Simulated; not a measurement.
Single-point calculation of Si16HO31 (part 1 of 2)

The run: single-point calculation of Si16HO31 (defect cell, 48 atoms in the cell). Method and program: DFT PBE, scalar-relativistic, plane waves, PAW, spin-polarised.

The structure derives from an entry of the Crystallography Open Database.

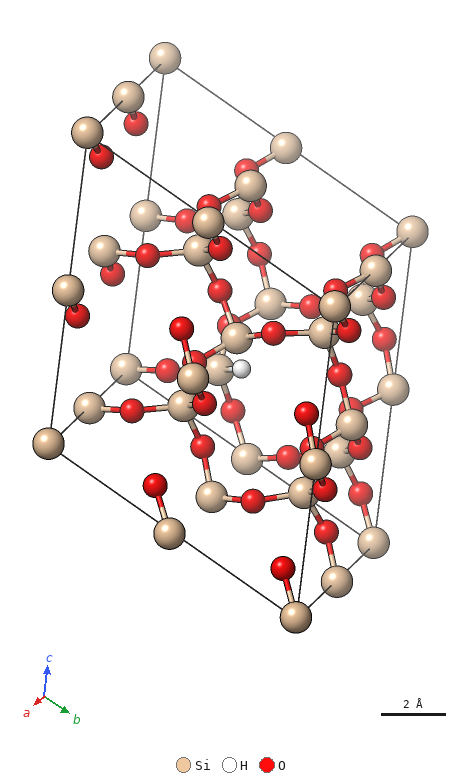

*The structure (ball-and-stick view of the cell of the calculation, seen slightly off an axis). An atom can appear more than once, as a periodic image.*

Near neighbours in the periodic cell (some may lie outside the picture): Si has 4 O at 1.62 to 1.64 Å; Si has 3 O at 1.64 to 1.66 Å; Si has 1 H at 1.52 Å and 3 O at 1.63 to 1.64 Å; H has 1 Si at 1.52 Å; O has 2 Si at 1.62 to 1.66 Å.

### The input
```yaml
crystal:
  lattice:
    - [9.4962, 0.0, 0.0]
    - [0.0, 9.4962, 0.0]
    - [-4.7481, -4.7481, 7.488]
  atoms:
    - { symbol: Si, position: [0.0131336071, 0.0012791724, 0.0097488461] }
    - { symbol: Si, position: [-0.0014273339, -0.000672355, 0.4978820138] }
    - { symbol: Si, position: [0.5048120819, -0.0092854733, 0.5011969863] }
    - { symbol: Si, position: [0.5026801518, 0.00750821, 0.005431326] }
    - { symbol: Si, position: [-0.004848639, 0.5033913491, 0.4955151095] }
    - { symbol: Si, position: [-0.0130318231, 0.4859685205, -0.0149067299] }
    - { symbol: Si, position: [0.4940053318, 0.5008304424, -0.0067362692] }
    - { symbol: Si, position: [0.5177529914, 0.5262377865, 0.5238830387], spin: 0.1 }
    - { symbol: Si, position: [0.1108863613, 0.3692025908, 0.2362054547], spin: 0.03 }
    - { symbol: Si, position: [0.1192325654, 0.373242546, 0.7407622098] }
    - { symbol: Si, position: [0.6164395207, 0.3701418029, 0.7420659788] }
    - { symbol: Si, position: [0.6214725555, 0.3858195427, 0.2521095055] }
    - { symbol: Si, position: [0.1273931636, 0.8774583312, 0.7495362052] }
    - { symbol: Si, position: [0.1246771086, 0.8620869732, 0.2497151772] }
    - { symbol: Si, position: [0.6235090584, 0.8748032287, 0.2459375013] }
    - { symbol: Si, position: [0.6474223264, 0.8826669349, 0.7712423022] }
    - { symbol: H, position: [0.2803034719, 0.4972553999, 0.3513621792], spin: 0.02 }
    - { symbol: O, position: [0.3059990443, 0.5009727771, 0.868625477] }
    - { symbol: O, position: [0.8038539488, 0.4958004015, 0.8633474313] }
    - { symbol: O, position: [0.8095568947, 0.5104106384, 0.3741754325] }
    - { symbol: O, position: [0.3153995935, 1.0009960784, 0.8710231442] }
    - { symbol: O, position: [0.3138177349, 0.9829545957, 0.3773200292] }
    - { symbol: O, position: [0.8115908067, 0.9989737855, 0.370772555] }
    - { symbol: O, position: [0.829411911, 1.0183026347, 0.8976457747] }
    - { symbol: O, position: [0.1416007992, 0.1883995361, 0.1399004579], spin: 0.01 }
    - { symbol: O, position: [0.1228579169, 0.1867111507, 0.6162068553] }
    - { symbol: O, position: [0.619766318, 0.1822580184, 0.6213536102] }
    - { symbol: O, position: [0.6227650026, 0.1973147159, 0.1312740603] }
    - { symbol: O, position: [0.1247445607, 0.6891883116, 0.6213518798] }
    - { symbol: O, position: [0.1196366766, 0.6713883127, 0.1259520827] }
    - { symbol: O, position: [0.6197145759, 0.6877865917, 0.1139380479] }
    - { symbol: O, position: [0.6747886072, 0.6998266213, 0.6737487845], spin: 0.07 }
    - { symbol: O, position: [0.0536718379, 0.3747232794, 0.3676164949], spin: 0.01 }
    - { symbol: O, position: [0.0538089121, 0.3670584953, 0.8615213909] }
    - { symbol: O, position: [0.5551148946, 0.3715061768, 0.8688972195] }
    - { symbol: O, position: [0.5604180182, 0.3913904899, 0.3800475486], spin: 0.04 }
    - { symbol: O, position: [0.0699090757, 0.8768374209, 0.8780885874] }
    - { symbol: O, position: [0.058765737, 0.8673389885, 0.3741905652] }
    - { symbol: O, position: [0.5664532372, 0.8694760355, 0.3729392462] }
    - { symbol: O, position: [0.5757205088, 0.8861791358, 0.8907371457] }
    - { symbol: O, position: [-0.0294717212, 0.4062377079, 0.0911984414], spin: 0.02 }
    - { symbol: O, position: [-0.0062098255, 0.4380500257, 0.6182412602] }
    - { symbol: O, position: [0.4926380534, 0.4353861294, 0.6189938216], spin: 0.03 }
    - { symbol: O, position: [0.4946402183, 0.4439465106, 0.1228063844] }
    - { symbol: O, position: [0.0006234574, 0.9431147329, 0.6285966694] }
    - { symbol: O, position: [0.0076596135, 0.9289234154, 0.1254185243] }
    - { symbol: O, position: [0.4980240734, 0.9440105603, 0.1285548536] }
    - { symbol: O, position: [0.5162544332, 0.9256362699, 0.6282635864] }
magnetization:
  spin_polarized: true
basis:
  ecutwfc: 420
  fft_grid_basis: typed
kpoints:
  mp_grid: { grid: [2, 2, 2] }
hamiltonian:
  xc: pbe
  pseudopotentials: { kind: paw }
scf:
  occupations: { method: gaussian, width: 0.05 }
  n_extra_bands: 18
output:
  forces: true
  stress: false
  eigenvalues: true
  bader: false
  write_density: false
  volumetric_format: npy
  populations: true
  band_densities:
    - { e_range: [-1.23, -0.62] }
    - { e_range: [0.62, 1.23] }
    - { e_range: [-0.74, -0.6] }
    - { e_range: [0.6, 0.78] }
  dos:
    e_range: [-30, 8]
    de: 0.02
    method: { smearing: { sigma: 0.03, scheme: gaussian } }
    projected: { site_lists: { H: [H], O: [O], Si: [Si] } }
checkpoint:
  read: start.run
  write: ck
  compress: false
  write_wavefunctions: false
  write_every: 100000
```

Command:
```bash
dft run input.yaml --threads 4 --pin off --max-ram 10240MiB --backend cpu --events-out ev --progress --plain --runs-dir out
```

### Log
```
Warning: the band count 144 (scf.n_extra_bands) hosts the net moment |M| = 0.3300 μB (N_el = 251) but caps the reachable moment at 2·n_bands − N_el = 37.0000 μB, below the 174 bands that the automatic rule leaves for it — a moment growing past the seed, or the majority channel's smearing tail, pins there with fewer empty majority states than that count leaves; raise or omit scf.n_extra_bands unless the cap is intended
Warning: checkpoint.read: spin seed differs: saved aeeff19a97d7…, current bb2fe3b9531b…; the loaded state replaces the seed-built initial guess (but the starting_ns of a DFT+U solve that opens without the state's occupation matrices), so the run may converge into the producing seed's basin, or, where the symmetry group that follows from this deck's starting moments and starting_ns does not hold the saved magnetisation, lose that magnetisation at its first build. Where atoms have moved since the state was saved, this difference can also decide whether moments are moved with them. A self-consistent run of this deck without the state starts from its starting moments and, under a DFT+U term, its starting_ns
scf.n_extra_bands = 18 over 126 filled bands (N_el = 251.0): the run solves 144 bands
Engine: dft, x86_64-unknown-linux-gnu
Pseudopotentials: kind: paw
Pseudopotential: Si, paw, valence charge 4, recommended cutoff 420 eV (normal), Si.paw
Pseudopotential: H, paw, valence charge 1, recommended cutoff 420 eV (normal), H.paw
Pseudopotential: O, paw, valence charge 6, recommended cutoff 420 eV (normal), O.paw
Functional definition: PBE
  parameter kappa = 0.804
  parameter beta = 0.06672455060314922
  exchange = pbe_x(kappa = kappa, mu = beta*pi^2/3)
  correlation = pbe_c(beta = beta)
Crystal: 48 atoms, lattice volume = 675.251 Å³
Basis set: ecut = 420 eV, 13185 PW (Γ), exchange–correlation on 128×128×144 points (8 copies of the dense FFT grid, shifted against one another)
Bands: 144, of which v1, the nominal top of the filled ones, is band 126 counted from 1 (125 counted from 0)
Symmetry: 1 space group operations
Space group: P1 (ITA 1), of the structure as read, at distance tolerance 8.8e-5 Å
Magnetic group: BNS 1.1 (UNI 1), of the structure as read, at distance tolerance 8.8e-5 Å
k-points: 8
Non-local potential: Si, projectors of the file, l = 0: 2, l = 1: 2, l = 2: 2
Non-local potential: H, projectors of the file, l = 0: 2, l = 1: 1
Non-local potential: O, projectors of the file, l = 0: 2, l = 1: 2, l = 2: 1
PAW form: soft (Blöchl's): semilocal exchange-correlation on the pseudo side does not see the compensation charge
PAW one-centre angular grid: Si, 110 points (default); XC on 64 Gauss nodes
PAW one-centre angular grid: H, 110 points (default); XC on 64 Gauss nodes
PAW one-centre angular grid: O, 110 points (default); XC on 64 Gauss nodes
Initial density: read from a saved state, or passed on in memory by an earlier SCF of this step, an earlier step, the calling program or the single point that the run made first
Stability of the state it starts from, as read at its close in the collinear treatment: not read negative (Ritz values of 1 − χ₀K, real part plus size of imaginary part, from 0.78 to 0.79, by its mixing steps under no symmetry); its run was given moments
Starting moments: Σ|m| = 0.33 μB on 9 of 48 sites; this step starts from the density that it was given
Initial wavefunctions: pseudopotential atomic-orbital guess
Functional: x = pbe(κ = 0.804, μ = 0.2195149727645171), c = pbe(β = 0.06672455060314922)
iter 1 solved again at ethr=4.42e-8 eV; its pass at ethr=3.10e-3 eV (dr2=1.11e-4 eV) is discarded
SCF iter   1: F=—  HF=-27829.315379 eV  |F-HF|=—  |Δ(HF+E_count)|=         —  Δρ=5.39e-7 (↑4.85e-7 ↓5.39e-7)  dr2=5.95e-9  dr2_m=1.32e-10  M=1.000 μB ∫|m|=1.052 μB  β_m=0.30  ethr=4.42e-8  ⟨swp⟩=4.3  Hψ=21083  notcnv=0
eigensolver tolerance schedule: the retry pair's looser diagonalisation over-reported the residual by 18655.84 of it (diagonalisation noise at 0.36 of the residual, at the tolerance the schedule requests for it); recorded, not acted on — ethr = c·dr2/N_el stays at c = 1.0e-1
preconditioner: auto → Resta (q_TF=auto, 2.313 Å⁻¹)  ε∞=3.2  [insulator: Δε(μ)=1.265 eV  Ē_g=15.110 eV  σ=0.050 eV  W_gap=1.00  n_scr=144 (ndim 8)  ℏωp=22.6 eV  f_vac=0.197  D(μ)=0.00/eV (n_scr^D=0)  ε∞_Penn≈3.2]
spin=Collinear: Resta preconditioning applied to the charge; magnetization (m = ρ↑ − ρ↓) channel mixes plain (no charge-response kernel on spin).
SCF iter   2: F=—  HF=-27829.315988 eV  |F-HF|=—  |Δ(HF+E_count)|=   6.08e-4  Δρ=2.51e-7 (↑2.12e-7 ↓2.51e-7)  dr2=1.70e-9  dr2_m=7.26e-11  M=1.000 μB ∫|m|=1.052 μB  β_m=0.41  ethr=2.37e-12  ⟨swp⟩=11.5  Hψ=10319  notcnv=0
SCF iter   3: F=-27829.315988 eV  HF=-27829.315988 eV  |F-HF|=8.00e-10  |Δ(HF+E_count)|=   1.11e-9  Δρ=1.25e-7 (↑1.08e-7 ↓1.25e-7)  dr2=5.62e-10  dr2_m=2.13e-11  M=1.000 μB ∫|m|=1.052 μB  ethr=1.00e-12  ⟨swp⟩=1.0  Hψ=5671  notcnv=0
SCF 1 converged in 3 iterations: F = -27829.315988 eV  dr2 = 5.62e-10
  greatest PAW one-centre occupation: 0.870 electrons in one spin orbital (limit 2), on the O atom at site 31 (counted from 0), in its partial waves of l = 0
SCF converged after 3 iterations
Magnetization: 1.0000 μB (126.0000 up, 125.0000 down)
Absolute magnetization: 1.0558 μB (∫|ρ↑−ρ↓|, with the PAW one-centre terms)
Spin contamination: 0.0025 ħ² per cell (⟨S²⟩ above its minimum at these occupations)
Per-site moments (μB) at R_I (Å): [(0.0007614737064063846, 0.6698901389571589), (2.5984792718558273e-6, 0.6702215679480955), (6.451436607379648e-5, 0.6685903322107254), (5.871000042003501e-5, 0.6695305668574866), (0.0001617071367061109, 0.6710002593169644), (5.303173217907356e-5, 0.6688875434611039), (8.487519405522428e-6, 0.6708112729734546), (0.09532590071298744, 0.677944072714083), (0.025717736429071644, 0.6282155875213533), (1.4194874927606457e-5, 0.6707886403226405), (0.002975346779141345, 0.6712923538207919), (0.0006321846912170962, 0.6695804159329515), (1.8397309631879032e-5, 0.6706560238493549), (1.2055821273561704e-5, 0.6681114165726721), (9.231406843278361e-6, 0.6704508849870399), (-0.00042245657348309574, 0.6704200642867313), (0.020043631996962737, 0.6282155875213533), (2.197006900293133e-5, 0.6707886403226405), (0.001550848502382848, 0.6688875434611039), (0.0010241179472836148, 0.6710002593169644), (8.282144836656676e-5, 0.670694170135056), (1.1065418397120798e-5, 0.6681114165726721), (4.4433608057090545e-5, 0.6702215679480955), (0.001977977237367862, 0.6704200642867313), (0.007052163062497127, 0.6721802103554324), (1.1857087041782219e-5, 0.6715075885066218), (0.001691431179450019, 0.6701860990376062), (0.0015695094178315022, 0.6695305668574866), (0.00025627400940169467, 0.6715470674968503), (5.524766318088866e-5, 0.6710700615453713), (1.880140279533016e-5, 0.6710657342435561), (0.07017122600639673, 0.6748956613620615), (0.009256957446433163, 0.671181142848087), (0.00014185034020597616, 0.6705418366114397), (0.001478032659733938, 0.6708112729734546), (0.035562407753917696, 0.6695804159329515), (0.0008538362988312493, 0.6698901389571589), (6.508945105075552e-5, 0.6705523096349951), (0.0003350471890097167, 0.6705144822104874), (0.0011359387320657582, 0.6702144050232236), (0.022941932035950522, 0.6723504513240506), (0.0005339385581947496, 0.671041174114087), (0.027058413885062926, 0.6712923538207919), (0.00010647792185933774, 0.6709325911736013), (3.181391228648764e-5, 0.6716314971390086), (0.000622180212373301, 0.6699857009979142), (4.951943764463391e-5, 0.67150467399282), (0.0024768325541288366, 0.6704392553178773)]
Free energy (F): -27829.315988 eV
Harris-Foulkes:  -27829.315988 eV  (|F-HF|=8.00e-10)
Internal energy: -27829.315988 eV  (E = F + TS)
E sigma→0 (E₀):  -27829.315988 eV
Fermi energy:    5.407060 eV
--- Per-component energies (eV) ---
  E_band       = -1339.413632
  E_kinetic    = 6261.383566
  E_local      = -17222.756399  (includes V_loc(G=0)·N_el)
  E_nonlocal   = 1876.060108
  E_hartree    = 6319.408350
  E_xc         = -3202.182624
  E_vxc        = -3708.955915  (∫ρ·V_xc dr)
  E_paw        = -13136.641232  (= ΣΔE_a)
  E_vpaw       = -1184.039649  (= ΣTr[D̂ρ^β])
  E_aug_tail   = 0.078815  (compensation charges beyond the density's cutoff)
  E_ewald      = -8724.666572
  E_smearing   = -0.000000  (= −TS)
  E_closure    = 0.000000  (closes the sum)
  Σ components = -27829.315988   (vs F -27829.315988, Δ=0.00e0)
```

Timing: the run behind this (48 atoms in its input, 3 SCF iterations) needed 24 s on 4 threads of Intel Xeon Platinum 8488C (Sapphire Rapids), with a peak memory of 3 GiB. The machine was shared, and the program was a development build.
